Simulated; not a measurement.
# How much light PbO reflects

PbO in the orthorhombic space group Pbcm, a = 5.876 Å, b = 5.476 Å and c = 4.743 Å. The run used PBEsol, for independent particles, on a mesh of 6 × 6 × 6 k-points with the bands interpolated in between, with Gaussian lines of 0.17 eV full width. The curve follows from the dielectric function for the field along the crystal's 4.74 Å period.

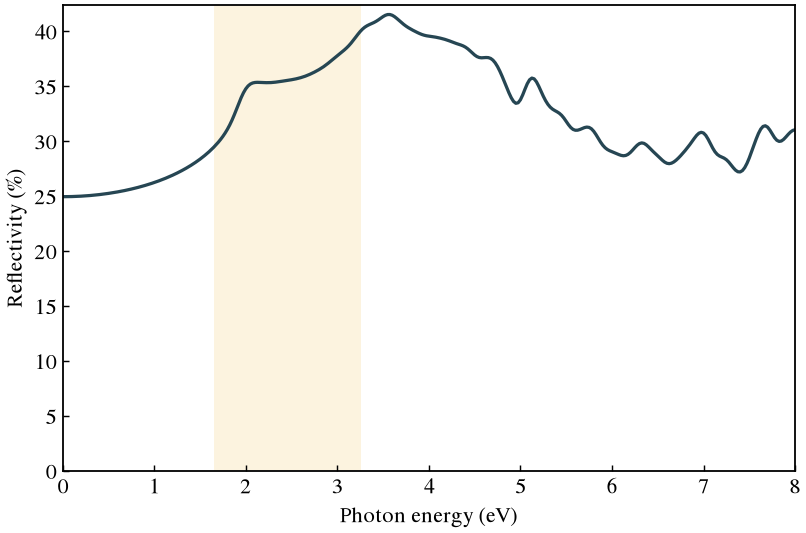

At normal incidence a surface in air reflects 26.2 % of light of 1.0 eV. In the range shown reflectivity peaks at 3.6 eV with 42 %. Visible light is shaded.

The attraction between electron and hole is left out; it would move strength to lower energies. Local fields are left out too. Two errors of the gap work against each other: PBEsol as a rule makes it too small, and leaving out spin–orbit coupling, which is sizeable for Pb, as a rule makes it too large.

Values given without a source come from calculations.

Run time: 47 s on 4 threads of Intel Xeon 6975P-C (Granite Rapids), shared host (SCF, optical response and bands, PBEsol, PbO, 8 atoms, k-mesh 4×4×5, cutoff 420 eV, dense mesh 6×6×6).
